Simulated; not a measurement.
**C_P in BP (F-43m), charge −1**

How does the lattice of BP (F-43m) respond to C_P at charge −1, and which states lie at the filling edge? The model is a cell of 54 host atoms with 1 P taken out and 1 C put in.

Main program and level: unnamed code; plane-wave PAW DFT, r2SCAN; relaxation and single points of a defect supercell at fixed charge in a uniform background.

**1. Set-up**

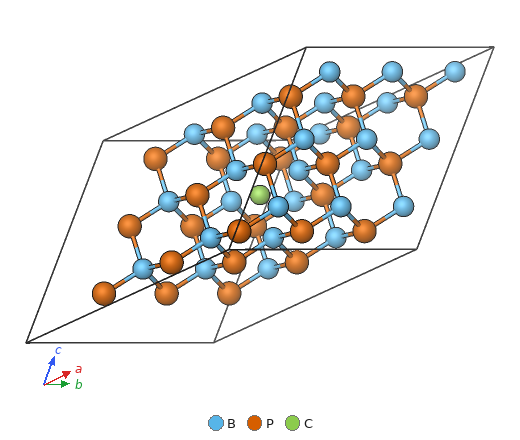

Start, viewed from a free direction; boron blue, phosphorus orange, carbon green.

The cell holds 54 atoms: 27 B, 26 P and 1 C. Its edges and angles: a = 9.623 Å, b = 9.623 Å, c = 9.623 Å, α = 60.0°, β = 60.0°, γ = 60.0°. It derives from BP (space group F-43m). Nearest the centre at fractional (0.250, 0.583, 0.583): C10 at 0.00 Å, B35 at 1.96 Å, B29 at 1.96 Å, B17 at 1.96 Å, B33 at 1.96 Å, P28 at 3.21 Å, P14 at 3.21 Å, P6 at 3.21 Å. The cell carries charge −1.

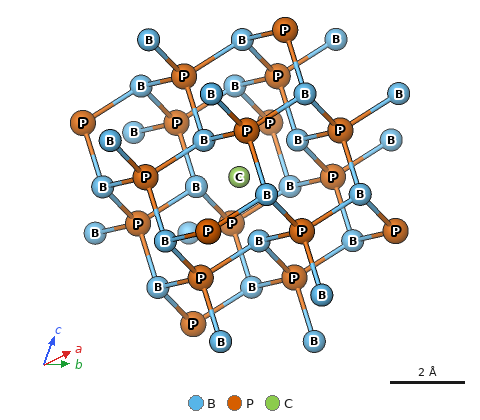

The atoms within 5 Å of the centre.

Coordinates:

```xyz
54
Lattice="0.0000 6.8046 6.8046 6.8046 0.0000 6.8046 6.8046 6.8046 0.0000" Properties=species:S:1:pos:R:3 pbc="T T T"
B     0.0000    0.0000    0.0000
P     3.4023    3.4023    3.4023
B     2.2682    2.2682    0.0000
P     5.6705    5.6705    3.4023
B     4.5364    4.5364    0.0000
P     7.9386    7.9386    3.4023
B     2.2682    0.0000    2.2682
P     5.6705    3.4023    5.6705
B     4.5364    2.2682    2.2682
C     7.9386    5.6705    5.6705
B     6.8046    4.5364    2.2682
P    10.2068    7.9386    5.6705
B     4.5364    0.0000    4.5364
P     7.9386    3.4023    7.9386
B     6.8046    2.2682    4.5364
P    10.2068    5.6705    7.9386
B     9.0727    4.5364    4.5364
P    12.4750    7.9386    7.9386
B     0.0000    2.2682    2.2682
P     3.4023    5.6705    5.6705
B     2.2682    4.5364    2.2682
P     5.6705    7.9386    5.6705
B     4.5364    6.8046    2.2682
P     7.9386   10.2068    5.6705
B     2.2682    2.2682    4.5364
P     5.6705    5.6705    7.9386
B     4.5364    4.5364    4.5364
P     7.9386    7.9386    7.9386
B     6.8046    6.8046    4.5364
P    10.2068   10.2068    7.9386
B     4.5364    2.2682    6.8046
P     7.9386    5.6705   10.2068
B     6.8046    4.5364    6.8046
P    10.2068    7.9386   10.2068
B     9.0727    6.8046    6.8046
P    12.4750   10.2068   10.2068
B     0.0000    4.5364    4.5364
P     3.4023    7.9386    7.9386
B     2.2682    6.8046    4.5364
P     5.6705   10.2068    7.9386
B     4.5364    9.0727    4.5364
P     7.9386   12.4750    7.9386
B     2.2682    4.5364    6.8046
P     5.6705    7.9386   10.2068
B     4.5364    6.8046    6.8046
P     7.9386   10.2068   10.2068
B     6.8046    9.0727    6.8046
P    10.2068   12.4750   10.2068
B     4.5364    4.5364    9.0727
P     7.9386    7.9386   12.4750
B     6.8046    6.8046    9.0727
P    10.2068   10.2068   12.4750
B     9.0727    9.0727    9.0727
P    12.4750   12.4750   12.4750
```

Screening for the image-charge correction: ε∞ = 9.31, ε0 = 9.42, computed on the host (DFPT, PBEsol, on the r2SCAN cell), and a cell off the functional's own equilibrium shifts the ionic part.

The cell's shortest repeat is 9.6 Å.

**2. Relaxing the atoms, r2SCAN**

Random displacements of about 0.05 Å break the site symmetry at the start, so that the relaxation can reach a distorted minimum if there is one. Forces are taken on a 2×2×2 shifted mesh. The cell holds 1 electron more than the neutral one, with a uniform background that keeps it neutral on the whole.

Contents of qm1.relax/input.yaml:

```yaml
crystal:
  lattice:
    - [0.0, 2.26818541, 2.26818541]
    - [2.26818541, 0.0, 2.26818541]
    - [2.26818541, 2.26818541, 0.0]
  atoms:
    - { symbol: B, position: [0.0, 0.0, 0.0] }
    - { symbol: P, position: [0.75, 0.75, 0.75] }
  supercell: [3, 3, 3]
  defects: [{ substitution: { at: 9, symbol: C } }]
total_charge: -1
basis:
  ecutwfc: 500
  xc_grid: 2
hamiltonian:
  xc: r2scan
  pseudopotentials: { kind: paw, paw: { folder: soft_1 } }
kpoints:
  mp_grid: { grid: [2, 2, 2], shift: [0.5, 0.5, 0.5] }
scf:
  occupations: { method: fixed }
  max_iter: 100
output:
  forces: true
  charged_corrections: { epsilon: 9.31, static_epsilon: 9.42 }
relax:
  f_tol: 0.02
  max_steps: 80
  random_displacement: { amplitude: 0.05, seed: 2478 }
checkpoint:
  write: "../qm1.relax.run"
  compress: false
  write_wavefunctions: true
  write_every: 100000
```

Launch:

```sh
$ dft run input.yaml --threads 4 --pin off --max-ram 7536MiB --backend cpu --events-out ev --progress --plain --runs-dir out
```

Numbers of over 12 decimals in the logs are rounded to 6 here.

The log of the run:

```text
[... repeated set-up lines and file paths are left out, and long positions are rounded to six places ...]
Engine: dft, aarch64-unknown-linux-gnu
Pseudopotentials: kind: paw
Pseudopotential: B, paw, valence charge 3, recommended cutoff 500 eV (meta_gga), soft_1/B.paw
Pseudopotential: P, paw, valence charge 5, recommended cutoff 500 eV (meta_gga), soft_1/P.paw
Pseudopotential: C, paw, valence charge 4, recommended cutoff 500 eV (meta_gga), soft_1/C.paw
Functional definition: r2SCAN
  parameter k0 = 0.174
  parameter k1 = 0.065
  parameter a1 = 4.9479
  exchange = r2scan_x(k0 = k0, k1 = k1, a1 = a1)
  correlation = r2scan_c
Crystal: 54 atoms, lattice volume = 630.129 Å³
Basis set: ecut = 500 eV, 16049 PW (Γ), exchange–correlation on 144×144×144 points (8 copies of the dense FFT grid, shifted against one another)
Bands: 162, of which v1, the nominal top of the filled ones, is band 108 counted from 1 (107 counted from 0)
Symmetry: 1 space group operations
k-points: 4 of 8 (time reversal used)
Non-local potential: B, projectors of the file, l = 0: 2, l = 1: 2, l = 2: 1
Non-local potential: P, projectors of the file, l = 0: 2, l = 1: 2, l = 2: 1
Non-local potential: C, projectors of the file, l = 0: 2, l = 1: 2, l = 2: 1
PAW form: soft (Blöchl's): semilocal exchange-correlation on the pseudo side does not see the compensation charge
PAW frozen core: B, regenerated for the run's functional (the file was generated under x = pbe(κ = 0.804, μ = 0.219515), c = pbe(β = 0.066725))
PAW frozen core: P, regenerated for the run's functional (the file was generated under x = pbe(κ = 0.804, μ = 0.219515), c = pbe(β = 0.066725))
PAW frozen core: C, regenerated for the run's functional (the file was generated under x = pbe(κ = 0.804, μ = 0.219515), c = pbe(β = 0.066725))
PAW one-centre angular grid: B, 302 points (default); XC on 223 of its mesh's 2233 points in the sphere
PAW one-centre angular grid: P, 302 points (default); XC on 160 Gauss nodes
PAW one-centre angular grid: C, 302 points (default); XC on 219 of its mesh's 2255 points in the sphere
Initial density: superposition of atomic densities (chi_scale 0.1, normalization cell, long waves kept (reshape's long-wave potential 0.09 eV rms))
Initial wavefunctions: pseudopotential atomic-orbital guess
Functional: x = r2scan, c = r2scan; τ floored in thin density (d = 2e-4 eV/Å³)
SCF iter   1: F=—  HF=-24238.194708 eV  |F-HF|=—  |Δ(HF+E_count)|=         —  Δρ=8.52e-2  dr2=4.90e1  dr2_τ=5.73e0  ethr=3.10e-3  ⟨swp⟩=5.8  Hψ=2318  notcnv=0  defer=197
preconditioner: auto → Resta (q_TF=auto, 2.282 Å⁻¹)  ε∞=4.5  [insulator: Δε(μ)=2.156 eV  Ē_g=11.656 eV  n_scr=136 (ndim 8)  ℏωp=21.7 eV  f_vac=0.000  ε∞_Penn≈4.5]
SCF iter   2: F=—  HF=-24229.260892 eV  |F-HF|=—  |Δ(HF+E_count)|=    8.93e0  Δρ=4.26e-2  dr2=1.08e1  dr2_τ=2.35e-1  ethr=3.10e-3  ⟨swp⟩=3.0  Hψ=1155  notcnv=0  defer=203
SCF iter   3: F=—  HF=-24228.236922 eV  |F-HF|=—  |Δ(HF+E_count)|=    1.02e0  Δρ=8.43e-3  dr2=4.81e-1  dr2_τ=1.88e-2  ethr=3.10e-3  ⟨swp⟩=3.0  Hψ=923  notcnv=0  defer=190
SCF iter   4: F=—  HF=-24228.261581 eV  |F-HF|=—  |Δ(HF+E_count)|=   2.47e-2  Δρ=1.84e-3  dr2=2.32e-2  dr2_τ=2.32e-3  ethr=2.23e-4  ⟨swp⟩=2.0  Hψ=801  notcnv=0  defer=208
SCF iter   5: F=—  HF=-24228.263906 eV  |F-HF|=—  |Δ(HF+E_count)|=   2.32e-3  Δρ=9.23e-4  dr2=6.79e-3  dr2_τ=6.85e-4  ethr=1.07e-5  ⟨swp⟩=3.0  Hψ=860  notcnv=0  defer=208
SCF iter   6: F=—  HF=-24228.263233 eV  |F-HF|=—  |Δ(HF+E_count)|=   6.72e-4  Δρ=1.79e-4  dr2=1.85e-4  dr2_τ=8.34e-6  ethr=3.14e-6  ⟨swp⟩=2.0  Hψ=994  notcnv=0  defer=208
SCF iter   7: F=-24228.263281 eV  HF=-24228.263283 eV  |F-HF|=2.42e-6  |Δ(HF+E_count)|=   4.97e-5  Δρ=3.83e-5  dr2=8.29e-6  dr2_τ=3.07e-7  ethr=4.63e-9  ⟨swp⟩=4.8  Hψ=2521  notcnv=0
SCF 1 converged in 7 iterations: F = -24228.263281 eV  dr2 = 8.29e-6
  greatest PAW one-centre occupation: 0.766 electrons in one spin orbital (limit 2), on the P atom at site 45 (counted from 0), in its partial waves of l = 0
relax step   1: F+E_penalty+E_count = -24228.26328081 eV  Δ(F+E_penalty+E_count) = +0.000e0 eV  max|allowed force component| = 2.689e0 eV/Å  Δτ_max = 0.0000 Å  (7 SCF iters, dr2 threshold 1.00e-5 eV, accepted)
[... the SCF cycles and remarks between the steps are left out from here to the last step ...]
relax step   2: F+E_penalty+E_count = -24230.84830530 eV  Δ(F+E_penalty+E_count) = -2.585e0 eV  max|allowed force component| = 1.240e0 eV/Å  Δτ_max = 0.1951 Å  (6 SCF iters, dr2 threshold 1.00e-4 eV, accepted)
relax step   3: F+E_penalty+E_count = -24231.41391006 eV  Δ(F+E_penalty+E_count) = -5.656e-1 eV  max|allowed force component| = 1.993e-1 eV/Å  Δτ_max = 0.0722 Å  (5 SCF iters, dr2 threshold 9.61e-5 eV, accepted)
relax step   4: F+E_penalty+E_count = -24231.42676972 eV  Δ(F+E_penalty+E_count) = -1.286e-2 eV  max|allowed force component| = 3.528e-2 eV/Å  Δτ_max = 0.0222 Å  (5 SCF iters, dr2 threshold 2.48e-6 eV, accepted)
SCF iter   1: F=—  HF=-24231.427496 eV  |F-HF|=—  |Δ(HF+E_count)|=         —  Δρ=1.89e-4  dr2=2.36e-4  dr2_τ=1.06e-4  ethr=2.15e-6  ⟨swp⟩=4.8  Hψ=1293  notcnv=0  defer=208
SCF iter   2: F=—  HF=-24231.427523 eV  |F-HF|=—  |Δ(HF+E_count)|=   2.68e-5  Δρ=1.04e-4  dr2=6.11e-5  dr2_τ=4.72e-7  ethr=1.09e-7  ⟨swp⟩=3.0  Hψ=998  notcnv=0  defer=208
SCF iter   3: F=—  HF=-24231.427300 eV  |F-HF|=—  |Δ(HF+E_count)|=   2.23e-4  Δρ=1.40e-5  dr2=1.21e-6  dr2_τ=6.78e-8  ethr=2.83e-8  ⟨swp⟩=2.0  Hψ=789  notcnv=0  defer=195
SCF iter   4: F=-24231.427300 eV  HF=-24231.427300 eV  |F-HF|=2.01e-9  |Δ(HF+E_count)|=   1.41e-7  Δρ=3.44e-6  dr2=8.67e-8  dr2_τ=5.91e-9  ethr=4.63e-11  ⟨swp⟩=6.0  Hψ=2186  notcnv=0
SCF 5 converged in 4 iterations: F = -24231.427300 eV  dr2 = 8.67e-8
relax step   5: F+E_penalty+E_count = -24231.42730005 eV  Δ(F+E_penalty+E_count) = -5.303e-4 eV  max|allowed force component| = 1.439e-2 eV/Å  Δτ_max = 0.0025 Å  (4 SCF iters, accepted)
NSCF: frozen V_eff on 4 k-points
the band table was solved once a step of the walk had ended and its energy, with any forces and stress, was formed, with the checks that follow a solve (3955 applications of the Hamiltonian). They found nothing against the state; [...]
iter 1 solved again at ethr=4.02e-11 eV; its pass at ethr=3.10e-3 eV (dr2=8.68e-8 eV) is discarded
SCF iter   1: F=—  HF=-24231.427300 eV  |F-HF|=—  |Δ(HF+E_count)|=         —  Δρ=3.44e-6  dr2=8.67e-8  dr2_τ=5.91e-9  ethr=4.02e-11  ⟨swp⟩=1.0  Hψ=1812  notcnv=0
SCF iter   2: F=-24231.427300 eV  HF=-24231.427300 eV  |F-HF|=6.62e-9  |Δ(HF+E_count)|=   9.41e-9  Δρ=2.09e-6  dr2=3.07e-8  dr2_τ=5.65e-10  ethr=4.01e-11  ⟨swp⟩=4.0  Hψ=1586  notcnv=0
SCF 6 converged in 2 iterations: F = -24231.427300 eV  dr2 = 3.07e-8
NSCF: frozen V_eff on 4 k-points
the band table was solved once a step of the walk had ended and its energy, with any forces and stress, was formed, with the checks that follow a solve (2479 applications of the Hamiltonian). They found nothing against the state; [...]
SCF converged after 2 iterations
Free energy (F): -24231.427300 eV
Harris-Foulkes:  -24231.427300 eV  (|F-HF|=6.62e-9)
Internal energy: -24231.427300 eV  (E = F + TS)
E sigma→0 (E₀):  -24231.427300 eV
Fermi energy:    8.903929 eV
--- Per-component energies (eV) ---
  E_band       = 488.276468
  E_kinetic    = 3269.224689
  E_local      = -1701.697429  (includes V_loc(G=0)·N_el)
  E_nonlocal   = 1042.606293
  E_hartree    = 481.929347
  E_xc         = -2721.127304
  E_vxc        = -2944.289453  (∫ρ·V_xc dr)
  E_paw        = -16966.835201  (= ΣΔE_a)
  E_vpaw       = -275.618948  (= ΣTr[D̂ρ^β])
  E_aug_tail   = 0.000008  (compensation charges beyond the density's cutoff)
  E_vtau       = 134.192783  (kinetic-family band-sum trace: ∫τ·v_τ [+ j·A + Jᵃ·Aᵃ] dr)
  E_ewald      = -7632.643090
  E_core_change = -2.884612  (= ΣΔE_core)
  E_smearing   = -0.000000  (= −TS)
  E_closure    = 0.000000  (closes the sum)
  E_deformation_potential = -16.054587  (in the stress; not in F)
  Σ components = -24231.427300   (vs F -24231.427300, Δ=0.00e0)
--- Forces (eV/Å), atoms counted from 1 ---
  atom   1  B      0.00051606    -0.00014077     0.00059038
  atom   2  P     -0.00129981     0.00128044     0.00151497
  [... 5 atoms left out ...]
  atom   8  P     -0.00366023    -0.00209833     0.00420200
  [... 1 atom left out ...]
  atom  10  C     -0.01441381    -0.00311385     0.00473819
  [... 3 atoms left out ...]
  atom  14  P     -0.00162436    -0.00139976     0.00130152
  [... 1 atom left out ...]
  atom  16  P     -0.00220882     0.00165332    -0.00077317
  atom  17  B      0.01008041     0.00106914    -0.00228708
  [... 4 atoms left out ...]
  atom  22  P     -0.00264662     0.00216196    -0.00072824
  [... 3 atoms left out ...]
  atom  26  P     -0.00322757    -0.00249323     0.00428960
  [... 2 atoms left out ...]
  atom  29  B      0.00750234     0.00248940    -0.00201864
  [... 3 atoms left out ...]
  atom  33  B      0.00626244     0.00310938    -0.00458707
  [... 1 atom left out ...]
  atom  35  B      0.00742082    -0.00131928    -0.00443385
  [... 19 atoms left out ...]
  max |Σ_I F_I| component: 3.43e-3 eV/Å
--- Charged-cell corrections in eV (Makov–Payne, q = -1.000 e, ε = 9.420) ---
  F (periodic)     = -24231.427300  (uncorrected; the corrections below are reported, never added to it)
  E_corr1          = +0.257494  (monopole, q²α_M/2εL)
  F Makov-Payne    = -24231.169806  (F + E_corr1; no measured alignment; for a localised charge, not one spread in a band: unchecked)
  no potential alignment in this run, which stands beside a crystal: run the host's input off dft write-host-input, and read the two finished runs by dft place-levels (neither reads a slab, a wire or a sheet, whose cell leaves a vacuum)
--- Band table (eV) ---
  k-point 0: bands = ["-7.0456", "-6.0163", "-5.3741", "-5.3619", [... 154 left out ...] "15.0964", "15.5657", "15.5659", "15.6502"]
  k-point 1: bands = ["-6.7020", "-6.3508", "-6.0097", "-5.6753", [... 154 left out ...] "15.3848", "15.5553", "15.5702", "15.6316"]
  [... further k-points left out ...]
--- Relaxed structure (5 steps of the walk, 5 accepted, 0 SCFs on fresh bases) ---
  F+E_penalty+E_count = -24231.42730005 eV   max|allowed force component| = 1.439e-2 eV/Å
  atoms:
    - { symbol: B, position: [-0.000380, 0.000566, -0.000236] }
    - { symbol: P, position: [0.249579, 0.250571, 0.249730] }
    [... 5 atoms left out ...]
    - { symbol: P, position: [0.249402, 0.583798, 0.254158] }
    [... 1 atom left out ...]
    - { symbol: C, position: [0.249409, 0.583865, 0.583083] }
    [... 3 atoms left out ...]
    - { symbol: P, position: [0.249376, 0.913076, 0.254195] }
    [... 1 atom left out ...]
    - { symbol: P, position: [0.249368, 0.913046, 0.582945] }
    - { symbol: B, position: [0.029218, 0.657379, 0.656533] }
    [... 4 atoms left out ...]
    - { symbol: P, position: [0.578694, 0.255016, 0.582942] }
    [... 3 atoms left out ...]
    - { symbol: P, position: [0.578685, 0.583756, 0.254217] }
    [... 2 atoms left out ...]
    - { symbol: B, position: [0.323037, 0.363580, 0.656530] }
    [... 3 atoms left out ...]
    - { symbol: B, position: [0.323033, 0.657404, 0.362730] }
    [... 1 atom left out ...]
    - { symbol: B, position: [0.323029, 0.657353, 0.656509] }
    [... 19 atoms left out ...]
```

Run time: 2.3 min. Hardware: 4 threads of Arm Neoverse V1, shared host; peak memory 3 GiB.

Relaxation path:

| step | energy less that of the first step (eV) | largest force component (eV/Å) |
| --- | --- | --- |
| 1 | 0.0000 | 2.6891 |
| 2 | -2.5850 | 1.2397 |
| 3 | -3.1506 | 0.1993 |
| 4 | -3.1635 | 0.0353 |
| 5 | -3.1640 | 0.0144 |

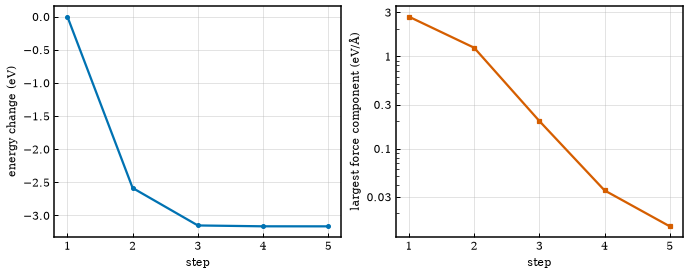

Energy and largest force along the relaxation.

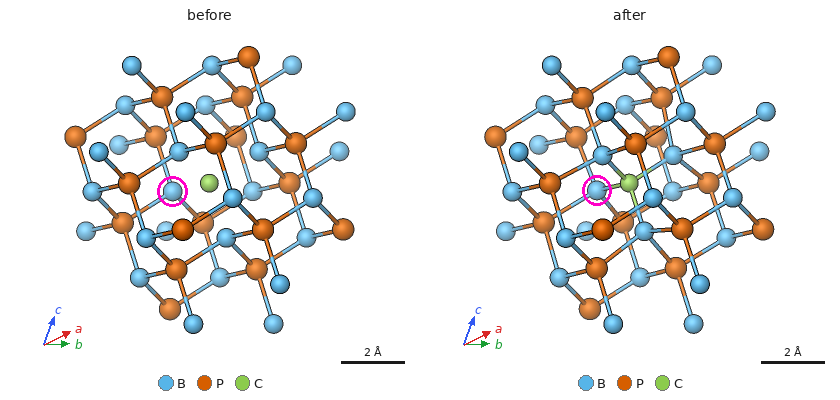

Before and after: the atoms that start within 5 Å of the centre. B17, which moves most, is ringed if it is among them.

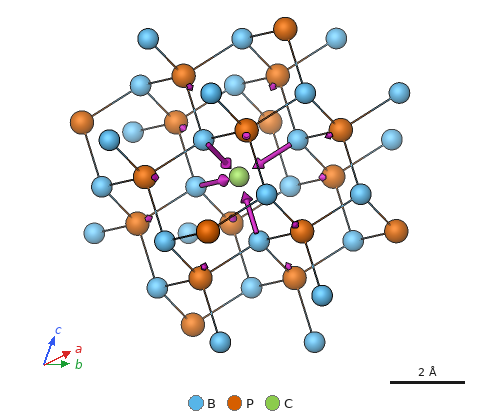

Displacements in the relaxation from the typed sites near the centre, exaggerated, the mean shift taken out; the longest in the cell stands for 0.23 Å.

The atoms that moved most (Å, from the sites as typed, ahead of the random displacement, the mean shift of all atoms taken out):

| atom | dx | dy | dz | length |
| --- | --- | --- | --- | --- |
| B17 | -0.135 | 0.135 | 0.135 | 0.233 |
| B29 | 0.134 | -0.134 | 0.135 | 0.233 |
| B35 | -0.135 | -0.134 | -0.134 | 0.233 |
| B33 | 0.135 | 0.135 | -0.134 | 0.233 |
| P28 | -0.002 | -0.030 | -0.030 | 0.042 |
| P16 | -0.030 | -0.002 | -0.030 | 0.042 |
| P12 | -0.030 | -0.030 | -0.002 | 0.042 |
| P26 | 0.029 | 0.002 | -0.030 | 0.042 |

The largest force component ends at 0.0144 eV/Å, within the tolerance of 0.02 eV/Å. The energy fell by 3.16 eV, counted from the randomly displaced start.

Neighbours of C10 at the end:

| atom | distance (Å) |
| --- | --- |
| B17 | 1.730 |
| B29 | 1.731 |
| B33 | 1.731 |
| B35 | 1.733 |
| P46 | 3.166 |
| P4 | 3.166 |
| P8 | 3.166 |
| P48 | 3.166 |
| P6 | 3.166 |
| P52 | 3.166 |
| P14 | 3.166 |
| P22 | 3.167 |
| P26 | 3.167 |
| P12 | 3.167 |
| P16 | 3.167 |
| P28 | 3.167 |

(Part 1 of 2 ends here.)

[Logs are printed without paths, hosts, clocks, repeated set-up lines and the standing remarks that a program may print on its own settings, such as how far it seeks lower states.]

[Hosts, paths, dates, database ids (printed as entryN), source tags and the programs' standing remarks are cut or masked in the printed files.]

[A defect's name tells the site on which it was built; relaxed atoms can leave that site.]

[For some hosts the program warned that the k-mesh of the response run may be too coarse for force constants and the static dielectric constant; such warnings are not shown here.]
